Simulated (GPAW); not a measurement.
## How CuAu absorbs and reflects light

Aim: the dielectric function of CuAu, and the optical constants that follow from it. The cell comes from an older database entry, whose edges can differ from later determinations, mostly by under a per cent.

Calculated with GPAW 26.7.0; DFT, PBE, plane-wave PAW (GPAW data sets), scalar-relativistic, RPA, optical limit.

The database entry behind the starting cell is an old determination (1936), so it need not match the best structure at ambient conditions.

## (1) The structure

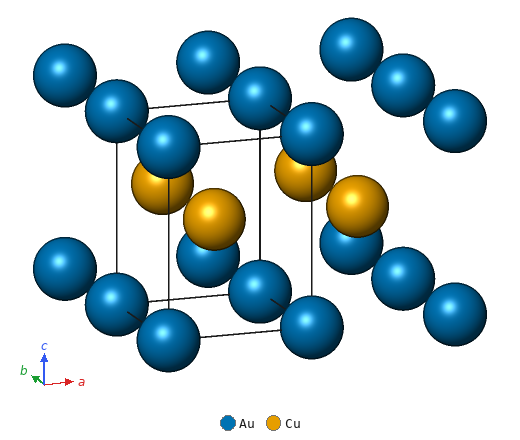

The starting structure, seen slightly off an axis (gold blue, copper orange). 2×2×1 cells are drawn. Some periodic images of atoms are drawn too.

Structure file:

```
Au Cu
1.0
     2.81075    0.00000    0.00000
     0.00000    2.81075    0.00000
     0.00000    0.00000    3.68500
Au Cu
1 1
Cartesian
  0.0000 0.0000 0.0000
  1.4054 1.4054 1.8425
```

## (2) Bands for the response

At the fixed density, many empty bands are solved on the mesh of the response, since the spectrum sums over them.

This step: DFT, PBE, plane-wave PAW (GPAW data sets), scalar-relativistic, bands at fixed density (GPAW 26.7.0).

Input file nscf.py:

```python
from ase.dft.bandgap import bandgap
from gpaw import GPAW, FermiDirac

calc = GPAW('gs.gpw').fixed_density(kpts={'size': (15, 15, 12), 'gamma': True}, nbands=33, convergence={'bands': 27},
                                    occupations=FermiDirac(0.05), txt='nscf.txt')
print('gap (eV)', bandgap(calc, output=None)[0])
print('direct gap (eV)', bandgap(calc, direct=True, output=None)[0])
print('top band over the Fermi level (eV)', min(calc.get_eigenvalues(kpt=k)[26] for k in range(len(calc.get_ibz_k_points()))) - calc.get_fermi_level())
calc.write('full.gpw', mode='all')
```

Launch:

```console
> OMP_NUM_THREADS=1 python nscf.py
```

Numbers of over 12 decimals in the logs are rounded to 6 here.

The log of the run:

```text
Diagonalizing LCAO Hamiltonian
Converting LCAO to pw mode
convergence criteria:
- Maximum integral of absolute [eigenst]ate change: 4e-08 eV^2 / valence electron
maximum number of iterations: 150

SCF iterations
|iter     |      energy | eigst |  dens |
|iter:   1||             | +2.62 |       |
|iter:   2||             | +0.66 |       |
|iter:   3||             | -1.02 |       |
|iter:   4||             | -2.26 |       |
|iter:   5||             | -3.53 |       |
|iter:   6||             | -4.49 |       |
|iter:   7||             | -5.44 |       |
|iter:   8||             | -6.21 |       |
|iter:   9||             | -6.87 |       |
|iter:  10||             | -7.40c|       |
SCF steps: 10
  __  _  _
 | _ |_)|_||  |
 |__||  | ||/\| - 26.7.0

Versions:
  Python: 3.12.14
  ASE:    3.29.0
  Numpy:  2.5.5
  Scipy:  1.18.1
  Libxc:  7.0.0

Input parameters:
  mode=PW(ecut=500.0),
  convergence={'bands': 27},
  gpts=array([15, 15, 20]),
  kpts=MonkhorstPack(size=(15, 15, 12), gamma=True),
  maxiter=150,
  nbands=33,
  occupations=Occupations(name='fermi-dirac', width=0.05, fixmagmom=False),
  parallel={},
  xc=XC(name='PBE')

--- standard output ---
gap (eV) 0.0
direct gap (eV) 0.0
top band over the Fermi level (eV) 29.864564
```

Run time: 77 s. Hardware: 1 thread of Arm Neoverse V2, shared host; peak memory 0.28 GiB.

## (3) Dielectric function, RPA

Local fields let the induced charge screen the field inside the cell, which as a rule lowers ε, most along directions where the density is uneven.

This step: DFT, PBE, plane-wave PAW (GPAW data sets), scalar-relativistic, RPA, optical limit (GPAW 26.7.0).

Input file df.py:

```python
from gpaw.response.df import DielectricFunction

df = DielectricFunction('full.gpw', frequencies={'type': 'nonlinear', 'domega0': 0.03, 'omega2': 8},
                        ecut=50,
                        eta=0.15,
                        nbands=27,
                        rate=0.05,
                        txt='df.txt')
for direction in ['x', 'z']:
    df.get_dielectric_function(xc='RPA', direction=direction, filename=f'df_{direction}.csv')
```

Launch:

```console
> OMP_NUM_THREADS=1 python df.py
```

The log of the run:

```text
Using integrator: PointIntegrator
NonLinearFrequencyDescriptor(from 0.000 to 49.845 eV, 465 points)
Nonperiodic BCs:  [False False False]
Using integrator: PointIntegrator
NonLinearFrequencyDescriptor(from 0.000 to 49.845 eV, 465 points)
Nonperiodic BCs:  [False False False]
Using integrator: PointIntegrator

Calculating chi0 body with:
    Ground state adapter containing:
    Number of spins: 1
    Number of kpoints: 2700
    Number of irreducible kpoints: 252
    Number of completely occupied states: 10
    Number of partially occupied states: 12

    Linear response parametrization:
    q_c: [0.0, 0.0, 0.0]
    Number of frequency points: 465
    Planewave cutoff: 50.0
    Number of bands: 27
    Number of planewaves: 29
    Broadening (eta): 0.15

Integrating chi0 body.

Symmetries of q_c:
    Direct symmetries (Uq -> q): 16
    Indirect symmetries (TUq -> q): 0
In total 16 allowed symmetries.

252 groups of equivalent kpoints. 90.666667% reduction.

Integral kind: spectral function

Calculating chi0 optical extensions with:
    Ground state adapter containing:
    Number of spins: 1
    Number of kpoints: 2700
    Number of irreducible kpoints: 252
    Number of completely occupied states: 10
    Number of partially occupied states: 12

    Linear response parametrization:
    Number of frequency points: 465
    Planewave cutoff: 50.0
    Number of bands: 27
    Number of planewaves: 29
    Broadening (eta): 0.15
Integrating chi0 head and wings.

Symmetries of q_c:
    Direct symmetries (Uq -> q): 16
    Indirect symmetries (TUq -> q): 0
In total 16 allowed symmetries.

252 groups of equivalent kpoints. 90.666667% reduction.

Integral kind: spectral function wings

Calculating drude chi0 with:
    Number of frequency points:465
    Plasma frequency decay rate: 0.05 eV

    Ground state adapter containing:
    Number of spins: 1
    Number of kpoints: 2700
    Number of irreducible kpoints: 252
    Number of completely occupied states: 10
    Number of partially occupied states: 12

Symmetries of q_c:
    Direct symmetries (Uq -> q): 16
    Indirect symmetries (TUq -> q): 0
In total 16 allowed symmetries.

252 groups of equivalent kpoints. 90.666667% reduction.

Integral kind: intraband
Plasma frequency:
[[7.25+0.j 0.  +0.j 0.  +0.j]
 [0.  +0.j 7.25+0.j 0.  +0.j]
 [0.  +0.j 0.  +0.j 6.4 -0.j]]
```

It took 14 s on 1 thread; peak memory 0.27 GiB.

The Im ε has structure finer than the step of the table below, so its rows give means over 0.5 eV, whole bins alone (the curve runs from 0.305 to 14.0 eV). Peaks (eV: height): E ∥ x 1.21: 21.4, 3.55: 9.01; E ∥ z 1.73: 7.59, 2.39: 8.94, 3.30: 8.35, 6.60: 4.37.

Sum at mesh points, not converged in k. Table of Im ε by photon energy; means over each step:

```tsv
photon energy (eV)	E ∥ x	E ∥ z
1.0	15.5	13.0
1.5	10.7	6.70
2.0	6.93	6.84
2.5	7.47	8.23
3.0	7.13	6.69
3.5	8.82	7.67
4.0	6.79	5.50
4.5	4.98	4.20
5.0	5.05	4.35
5.5	4.55	3.86
6.0	3.64	3.64
6.5	3.81	4.08
7.0	3.33	3.67
7.5	3.12	2.91
8.0	2.85	2.80
8.5	2.58	2.39
9.0	2.54	2.25
9.5	2.26	2.19
10.0	2.33	2.12
10.5	1.90	1.96
11.0	1.77	1.87
11.5	1.93	1.96
12.0	1.80	1.90
12.5	1.67	1.80
13.0	1.68	1.71
13.5	1.66	1.46
```

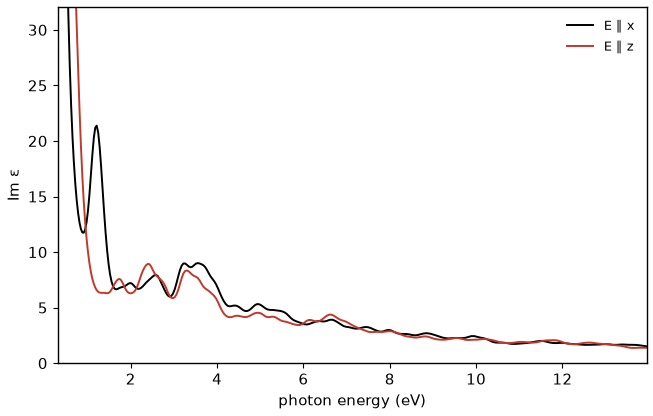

Im ε, plotted against photon energy. Below 1 eV the curve runs off the scale.

Values under 1 per cm are given as 1; sum at mesh points, not converged in k. The absorption coefficient by photon energy:

```tsv
photon energy (eV)	E ∥ x (1/cm)	E ∥ z (1/cm)
1.01	5.8e5	6.5e5
1.99	5.7e5	4.8e5
3.02	5.2e5	5.2e5
3.98	9.2e5	8.2e5
4.98	8.9e5	7.7e5
6.02	8.9e5	7.6e5
6.99	9.9e5	1.0e6
8.03	1.1e6	1.0e6
9.02	1.1e6	9.7e5
10.03	1.2e6	9.9e5
11.03	1.0e6	1.0e6
12.02	1.1e6	1.2e6
13.00	1.2e6	1.2e6
```

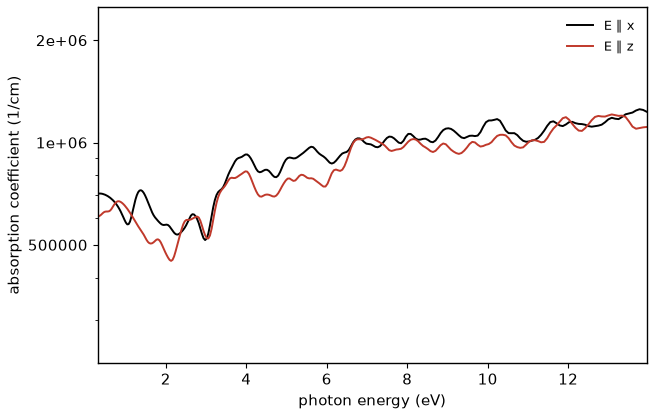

Absorption coefficient against photon energy.

The reflectivity at normal incidence has structure finer than the step of the table below, so its rows give means over 1 eV, whole bins alone (the curve runs from 0.305 to 14.0 eV). Peaks (eV: height): E ∥ x 4.0: 47.4; E ∥ z 4.0: 43.5.

Sum at mesh points, not converged in k. The reflectivity at normal incidence by photon energy; means over each step:

```tsv
photon energy (eV)	E ∥ x (%)	E ∥ z (%)
1	88.3	89.8
2	62.6	53.2
3	40.1	39.8
4	43.9	39.7
5	35.3	29.5
6	31.9	25.0
7	29.3	29.0
8	26.7	24.8
9	23.9	20.5
10	22.9	18.9
11	18.4	16.2
12	18.5	17.3
13	16.9	18.0
```

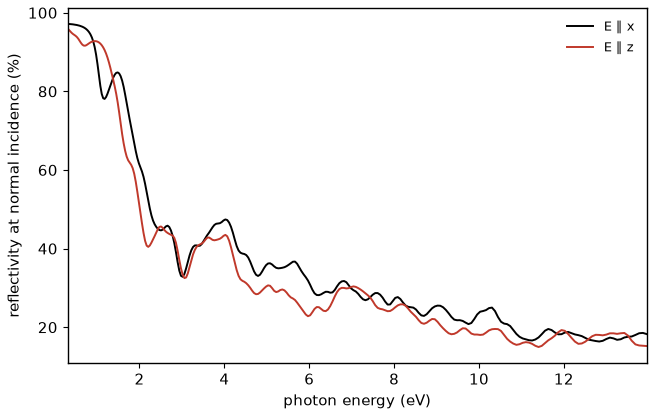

Reflectivity at normal incidence, plotted against photon energy.

Sum at mesh points, not converged in k. Loss function −Im 1/ε at q → 0 against energy loss; read off at these points:

```tsv
energy loss (eV)	E ∥ x	E ∥ z
1	0.0113	0.00599
2	0.0779	0.120
3	0.153	0.169
4	0.123	0.154
5	0.185	0.222
6	0.272	0.272
7	0.296	0.265
8	0.331	0.347
9	0.382	0.448
10	0.414	0.468
11	0.565	0.509
12	0.547	0.527
13	0.580	0.581
```

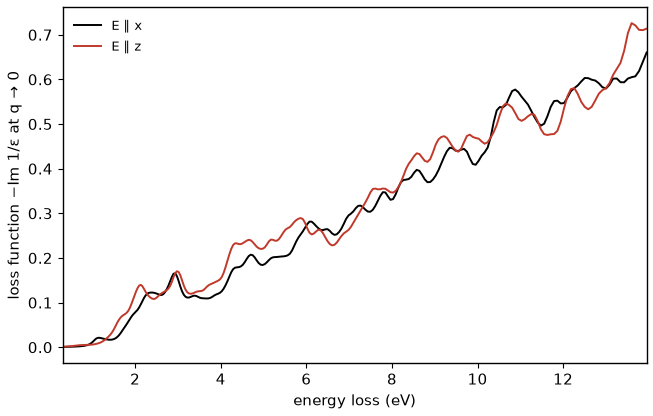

Loss function −Im 1/ε at q → 0, plotted against energy loss.

The Im ε, E ∥ x has structure finer than the step of the table below, so its rows give means over 0.5 eV, whole bins alone (the curve runs from 0.305 to 14.0 eV). Peaks (eV: height): without local fields 1.18: 21.5, 3.22: 8.94; with local fields 1.21: 21.4, 3.55: 9.01.

Sum at mesh points, not converged in k. The Im ε, E ∥ x by photon energy; means over each step:

```tsv
photon energy (eV)	without local fields	with local fields
1.0	15.8	15.5
1.5	10.4	10.7
2.0	6.93	6.93
2.5	7.46	7.47
3.0	7.11	7.13
3.5	8.75	8.82
4.0	6.72	6.79
4.5	4.96	4.98
5.0	5.05	5.05
5.5	4.56	4.55
6.0	3.65	3.64
6.5	3.81	3.81
7.0	3.32	3.33
7.5	3.10	3.12
8.0	2.85	2.85
8.5	2.59	2.58
9.0	2.55	2.54
9.5	2.28	2.26
10.0	2.37	2.33
10.5	1.96	1.90
11.0	1.84	1.77
11.5	2.01	1.93
12.0	1.88	1.80
12.5	1.77	1.67
13.0	1.79	1.68
13.5	1.77	1.66
```

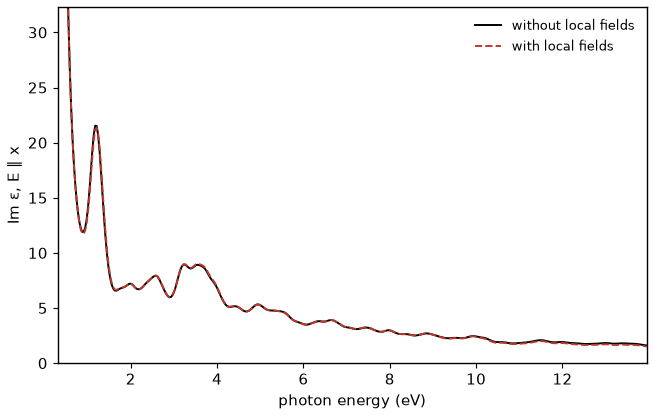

Im ε, E ∥ x against photon energy. Below 1 eV the curve runs off the scale.

At chosen wavelengths:

```tsv
wavelength (nm)	n x	k x	R (%) x	1/α x	n z	k z	R (%) z	1/α z
1550	0.81	8.032	95.2	15 nm	1.47	8.278	92.1	15 nm
800	0.87	4.274	84.0	15 nm	1.01	3.256	72.3	20 nm
633	1.24	2.882	62.7	17 nm	1.30	2.438	53.8	21 nm
532	1.57	2.280	46.8	19 nm	1.96	2.213	42.6	19 nm
450	1.58	2.158	44.1	17 nm	1.67	2.165	43.5	17 nm
365	2.03	2.126	40.7	14 nm	1.91	2.112	40.9	14 nm
193	1.32	1.432	29.0	11 nm	1.51	1.299	24.4	12 nm
```

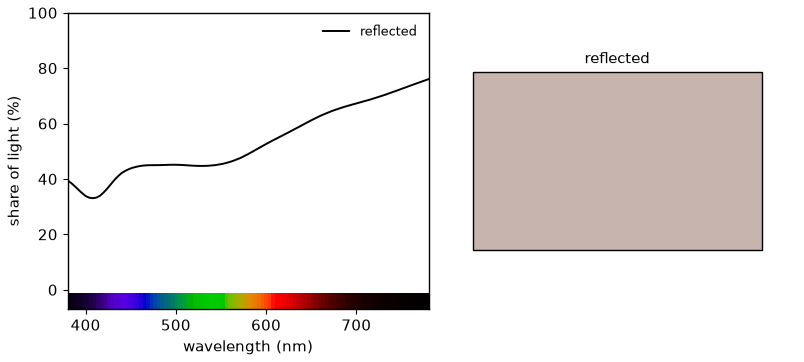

Light reflected across the visible range, with the colour that it makes of daylight (sRGB).

In reflection the computed colour is faintly red: x = 0.335, y = 0.337, luminous reflectivity 48 %.

## (4) What came out

In words: At this level (PBE, RPA) CuAu is a metal. The mesh is too coarse to trust the carriers' weight, the reflectivity or the colour to better than tens of per cent. In reflection the computed colour is faintly red: x = 0.335, y = 0.337, luminous reflectivity 48 %. The carriers' damping of 0.05 eV is typed, not computed; it shapes the response at the lowest energies. Spin-orbit coupling is left out although heavy atoms are present. In this version of GPAW the matrix elements of the optical limit are incomplete, which can lower ε − 1 by up to a tenth where first-row anions or d states rule, and shift it by more in d metals. GPAW's carrier term has the form −ωp²/(ω + i·rate)², which damps like twice the rate and fails at low energy, so the curves leave the lowest energies out. The sum runs over mesh points 0.15 Å⁻¹ apart with no interpolation, so peaks are partly noise of the mesh, and the Drude plasma energy, a sum over the Fermi surface, isn't converged.

[Machine, clock and banner lines and Python warnings are left out of the logs.]

[Logs are printed without paths, hosts, clocks, repeated set-up lines and the standing remarks that a program may print on its own settings, such as how far it seeks lower states.]

[Hosts, paths, dates, database ids (printed as entryN), source tags and the programs' standing remarks are cut or masked in the printed files.]
